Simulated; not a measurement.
# CdTe (F-43m): the equilibrium volume

Aim: the volume at which the pressure of CdTe (F-43m) vanishes.

Computed with an electronic-structure code (DFT PBE, scalar-relativistic, plane waves, PAW, unless a step's input says otherwise).

2 further runs of the same task are left out: 2 set aside as unsound or not needed.

**1. Starting point**

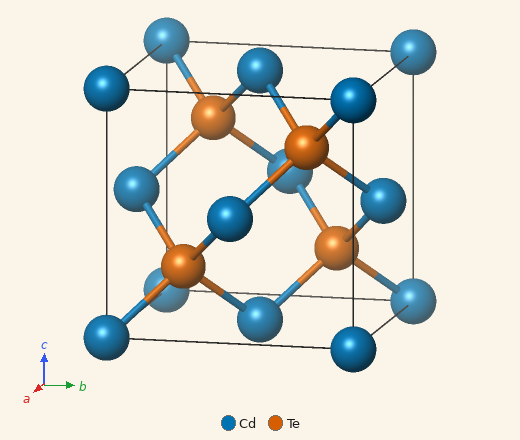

The starting structure, seen slightly off an axis (cadmium blue, tellurium orange). Atoms on the faces are drawn again on the opposite ones. The cell drawn here is the conventional one.

Structure file:

```
Cd Te
1.0
     0.00000    3.28211    3.28211
     3.28211    0.00000    3.28211
     3.28211    3.28211    0.00000
Cd Te
1 1
Direct
  0.00000 0.00000 0.00000
  0.25000 0.25000 0.25000
```

**2. At the starting volume (PBE, 6×6×6 mesh)**

File input.yaml:

```yaml
crystal:
  lattice:
    - [0.0, 3.2821135562, 3.2821135562]
    - [3.2821135562, 0.0, 3.2821135562]
    - [3.2821135562, 3.2821135562, 0.0]
  atoms:
    - { symbol: Cd, position: [0.0, 0.0, 0.0] }
    - { symbol: Te, position: [0.25, 0.25, 0.25] }
basis:
  ecutwfc: 420
kpoints:
  mp_grid: { grid: [6, 6, 6] }
hamiltonian:
  xc: pbe
scf:
  occupations: { method: gaussian, width: 0.1 }
output:
  forces: true
  stress: true
  eigenvalues: true
```

Started as:

```sh
> dft run input.yaml --threads 8 --pin off --max-ram 16384MiB --backend cpu --events-out ev --progress --plain --runs-dir out
```

The program printed (excerpt; [...] marks lines left out):

```text
Warning: RAYON_NUM_THREADS=8 ignored (pool sized by the plan → 8); use --threads N
[...]
Pseudopotentials: kind: paw
Pseudopotential: Cd, paw, valence charge 20, recommended cutoff 420 eV (normal), Cd.paw
Pseudopotential: Te, paw, valence charge 16, recommended cutoff 420 eV (normal), Te.paw
Functional definition: PBE
[...]
Crystal: 2 atoms, lattice volume = 70.712 Å³
Basis set: ecut = 420 eV, 1411 PW (Γ), exchange–correlation on 64×64×64 points (8 copies of the dense FFT grid, shifted against one another)
Bands: 22, of which v1, the nominal top of the filled ones, is band 18 counted from 1 (17 counted from 0)
Symmetry: 24 space group operations
Space group: F-43m (ITA 216), of the structure as read, at distance tolerance 4.1e-5 Å
k-points: 16 of 216 (time reversal used)
[...]
SCF iter   1: F=—  HF=-15235.329274 eV  |F-HF|=—  |Δ(HF+E_count)|=         —  Δρ=1.35e-3  dr2=3.29e-3  ethr=1.77e-3  ⟨swp⟩=5.8  Hψ=1620  notcnv=0
[...]
SCF iter   6: F=-15235.328711 eV  HF=-15235.328711 eV  |F-HF|=3.41e-8  |Δ(HF+E_count)|=   1.76e-6  Δρ=2.89e-6  dr2=7.30e-9  ethr=2.78e-10  ⟨swp⟩=7.1  Hψ=1646  notcnv=0
[...]
SCF converged after 6 iterations
Free energy (F): -15235.328711 eV
[...]
E sigma→0 (E₀):  -15235.328711 eV
Entropy (-TS):   -0.000000 eV (-0.000 meV/atom)
Fermi energy:    7.269196 eV
[...]
--- Forces (eV/Å), atoms counted from 1 ---
  atom   1  Cd     0.00000000    -0.00000000    -0.00000000
  atom   2  Te    -0.00000000     0.00000000     0.00000000
[...]
--- Stress (GPa, compression-positive) ---
        0.931002      -0.000000      -0.000000
        0.000000       0.931002       0.000000
       -0.000000       0.000000       0.931002
  P = ⅓ Tr σ = 0.9310 GPa (9.310 kbar)
--- Band table (eV; the first three rows and the last of 16) ---
  k-point 0: bands = ["-95.0981", "-56.1605", "-56.1605", "-56.1605", "-29.0013", "-29.0013", "-29.0013", "-28.9946", "-28.9946", "-4.0276", "-1.2240", "-1.2240", "-1.2240", "-0.9906", "-0.9906", "6.9332", "6.9332", "6.9332", "7.5892", "11.5726", "11.5726", "11.5726"]
[...]
```

Wall time 0.95 s (8 threads of Arm Neoverse V1, shared host); peak memory 0.33 GiB.

This gives: volume 35.356 Å³/atom, pressure 0.93 GPa, mesh gap 0.66 eV.

**3. Relaxing cell and atoms**

input.yaml: that of step 2 with these lines changed.

```diff
@@ -15,3 +15,3 @@
 scf:
-  occupations: { method: gaussian, width: 0.1 }
+  occupations: { method: gaussian, width: 0.02 }
 output:
@@ -20 +20,10 @@
   eigenvalues: true
+  write_density: true
+  write_potential: true
+  elf: true
+  volumetric_format: npy
+relax:
+  adjacent_minimum: "off"
+  f_tol: 0.005
+  max_steps: 80
+  cell: { stress_tol: 0.05 }
```

Started as:

```sh
> dft run input.yaml --threads 8 --pin off --max-ram 16384MiB --backend cpu --events-out ev --progress --plain --runs-dir out
```

The program printed (excerpt; [...] marks lines left out):

```text
Warning: RAYON_NUM_THREADS=8 ignored (pool sized by the plan → 8); use --threads N
[...]
[... 4 set-up lines as earlier in the session ...]
[...]
Crystal: 2 atoms, lattice volume = 70.712 Å³
Basis set: ecut = 420 eV, 1411 PW (Γ), exchange–correlation on 64×64×64 points (8 copies of the dense FFT grid, shifted against one another)
Bands: 22, of which v1, the nominal top of the filled ones, is band 18 counted from 1 (17 counted from 0)
[... 2 set-up lines as earlier in the session ...]
k-points: 16 of 216 (time reversal used)
[...]
--- Forces (eV/Å), atoms counted from 1 ---
  atom   1  Cd     0.00000000    -0.00000000    -0.00000000
  atom   2  Te     0.00000000     0.00000000     0.00000000
[...]
--- Stress (GPa, compression-positive) ---
       -0.015790      -0.000000      -0.000000
       -0.000000      -0.015790       0.000000
       -0.000000       0.000000      -0.015790
  P = ⅓ Tr σ = -0.0158 GPa (-0.158 kbar)
--- Band table (eV; the first three rows and the last of 16) ---
[... band rows left out ...]
[...]
--- Relaxed structure (3 steps of the walk, 3 accepted, 1 SCFs on fresh bases) ---
  F+E_penalty+E_count = -15235.33377080 eV   max|allowed force component| = 3.672e-17 eV/Å   (the final SCF, on the basis selected at the relaxed cell)
  cell:  # Å, volume = 72.5307 Å³
    - [2.1655331139806256e-34, 3.310020233517542, 3.310020233517542]
    - [3.310020233517542, 6.33099975087277e-33, 3.310020233517542]
    - [3.310020233517542, 3.310020233517542, 7.133520846053826e-33]
  atoms:
    - { symbol: Cd, position: [-9.297043515981824e-34, 1.2218796836586239e-33, 9.688240613301245e-34] }
    - { symbol: Te, position: [0.25, 0.25, 0.25] }
```

It took 2.2 s on 8 threads of Arm Neoverse V1, shared host; peak memory 0.33 GiB.

How the relaxation went:

```
step  energy from step 1 (meV/atom)  largest force component (eV/Å)  pressure (GPa)  volume (Å³/atom)
   1                            0.0                           0.000            0.93            35.356
   2                           -2.0                           0.000           -0.28            36.553
   3                           -2.3                           0.000           -0.01            36.265
   4                           -2.5                           0.000           -0.02            36.265
```

Step 1 is the start. Step 4 repeats the geometry before it on a plane-wave basis chosen anew for the final cell, which shifts the energy by -0.2 meV/atom.

This gives: volume 36.265 Å³/atom, pressure -0.02 GPa, mesh gap 0.58 eV.

**4. Relaxing cell and atoms once more, on the mesh of the new cell**

File input.yaml:

```yaml
crystal:
  lattice:
    - [0.0, 3.3100202335, 3.3100202335]
    - [3.3100202335, 0.0, 3.3100202335]
    - [3.3100202335, 3.3100202335, 0.0]
  atoms:
    - { symbol: Cd, position: [0.0, 0.0, 0.0] }
    - { symbol: Te, position: [0.25, 0.25, 0.25] }
basis:
  ecutwfc: 420
kpoints:
  mp_grid: { grid: [8, 8, 8] }
hamiltonian:
  xc: pbe
scf:
  occupations: { method: gaussian, width: 0.02 }
output:
  forces: true
  stress: true
  eigenvalues: true
relax:
  adjacent_minimum: "off"
  f_tol: 0.005
  max_steps: 80
  cell: { stress_tol: 0.05 }
```

Started as:

```sh
> dft run input.yaml --threads 8 --pin off --max-ram 16384MiB --backend cpu --events-out ev --progress --plain --runs-dir out
```

The program printed (excerpt; [...] marks lines left out):

```text
Warning: RAYON_NUM_THREADS=8 ignored (pool sized by the plan → 8); use --threads N
[...]
[... 4 set-up lines as earlier in the session ...]
[...]
Crystal: 2 atoms, lattice volume = 72.531 Å³
Basis set: ecut = 420 eV, 1411 PW (Γ), exchange–correlation on 64×64×64 points (8 copies of the dense FFT grid, shifted against one another)
Bands: 22, of which v1, the nominal top of the filled ones, is band 18 counted from 1 (17 counted from 0)
[... 1 set-up line as earlier in the session ...]
Space group: F-43m (ITA 216), of the structure as read, at distance tolerance 4.2e-5 Å
k-points: 29 of 512 (time reversal used)
[...]
E sigma→0 (E₀):  -15235.338684 eV
Fermi energy:    6.882987 eV
[...]
--- Forces (eV/Å), atoms counted from 1 ---
  atom   1  Cd     0.00000000    -0.00000000     0.00000000
  atom   2  Te    -0.00000000     0.00000000     0.00000000
[...]
--- Stress (GPa, compression-positive) ---
       -0.027693      -0.000000      -0.000000
       -0.000000      -0.027693       0.000000
        0.000000       0.000000      -0.027693
  P = ⅓ Tr σ = -0.0277 GPa (-0.277 kbar)
--- Band table (eV; the first three rows and the last of 29) ---
[... band rows left out ...]
[...]
--- Relaxed structure (1 steps of the walk, 1 accepted, 1 SCFs on fresh bases) ---
  F+E_penalty+E_count = -15235.33868416 eV   max|allowed force component| = 7.286e-17 eV/Å   (the final SCF, on the basis selected at the relaxed cell)
  cell:  # Å, volume = 72.5307 Å³
    - [0.0, 3.3100202335, 3.3100202335]
    - [3.3100202335, 0.0, 3.3100202335]
    - [3.3100202335, 3.3100202335, 0.0]
  atoms:
    - { symbol: Cd, position: [0.0, 0.0, 0.0] }
    - { symbol: Te, position: [0.24999999999999997, 0.24999999999999997, 0.24999999999999997] }
```

Run time: 1.7 s. Hardware: 8 threads of Arm Neoverse V1, shared host; peak memory 0.34 GiB.

How the relaxation went:

```
step  energy from step 1 (meV/atom)  largest force component (eV/Å)  pressure (GPa)  volume (Å³/atom)
   1                            0.0                           0.000           -0.03            36.265
   2                            0.0                           0.000           -0.03            36.265
```

Step 1 is the start. Step 2 repeats the geometry before it on a plane-wave basis chosen anew for the final cell, which leaves the energy as it was.

Read off: volume 36.265 Å³/atom, pressure -0.03 GPa, mesh gap 0.58 eV.

**5. Pressure against volume so far**

```
step  level   mesh  relaxed  volume (Å³/atom)  pressure (GPa)
   2    PBE  6×6×6  nothing            35.356            0.93
   3    PBE  6×6×6      all            36.265           -0.02
   4    PBE  8×8×8      all            36.265           -0.03
```

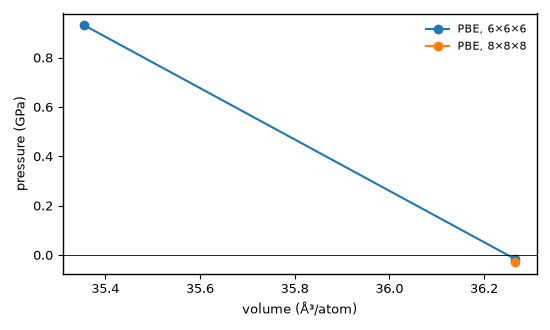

Pressure against volume, run by run.

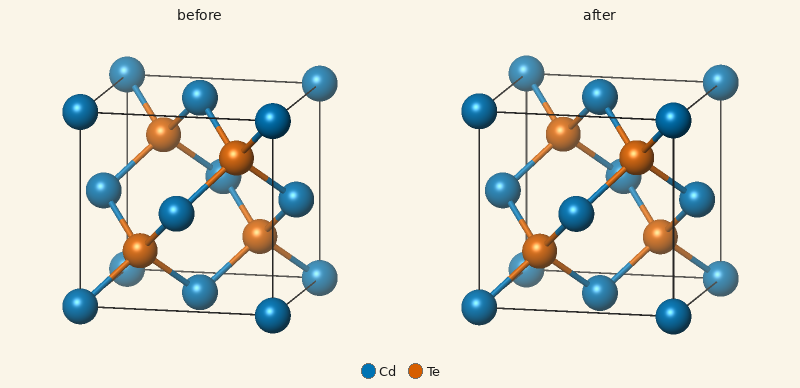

The structure before (left) and after (right), at one scale. Drawn in the start's conventional cell.

The cell before and after:

| cell as typed | before | after | change |
| --- | --- | --- | --- |
| a (Å) | 4.642 | 4.681 | +0.9 % |
| b (Å) | 4.642 | 4.681 | +0.9 % |
| c (Å) | 4.642 | 4.681 | +0.9 % |
| volume (Å³/atom) | 35.356 | 36.265 | +2.6 % |
| shortest distance (Å) | 2.842 | 2.867 | +0.9 % |
| space group | F-43m | F-43m | same |

**6. What came out**

| quantity | value |
| --- | --- |
| volume | 36.265 Å³/atom |
| pressure | -0.03 GPa |
| conventional cell | a = 6.620 Å, b = 6.620 Å, c = 6.620 Å, α = 90.00°, β = 90.00°, γ = 90.00° |
| gap on the mesh | 0.58 eV |

**Reading.** From the first run shown, the volume went from 35.36 to 36.27 Å³/atom (+2.6 %) in 3 runs, where the pressure is zero within 0.03 GPa.

The gaps are Kohn-Sham values of a semilocal functional, not quasiparticle or optical gaps. Such gaps usually fall short of the measured ones; spin-orbit coupling, left out here, narrows gaps with Te, so the two errors partly cancel.
